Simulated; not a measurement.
# Cl on the F site in ZnF₂: how the atoms around it move

Cl on the F site in ZnF₂, a crystal with space group P4₂/mnm: neutral, in a supercell of 72 atoms. The atoms were relaxed with PBEsol.

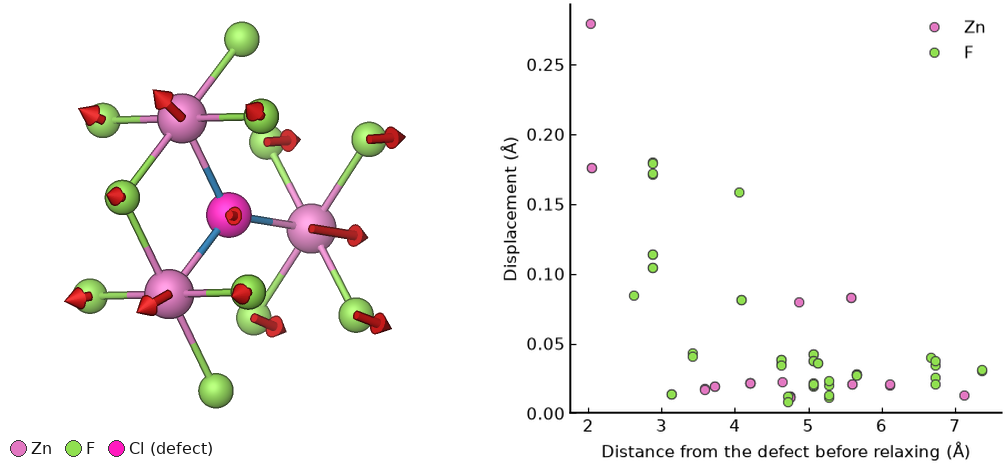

Left: the surroundings of the defect before relaxing, with arrows 5 times as long as the displacements. Right: how far each other atom moves.

The nearest neighbours of the Cl atom are three Zn. Their distance from it grows from 2.04 to 2.25 Å on average. The largest displacement of another atom is 0.28 Å; beyond 4.7 Å, half the shortest distance between a defect and its periodic image, no atom moves by more than 0.09 Å.

Run time: 100 s on 4 threads of Arm Neoverse V1, shared host (relaxation of atoms, PBEsol, Zn24ClF47, 72 atoms, k-mesh 1×1×1, cutoff 420 eV).
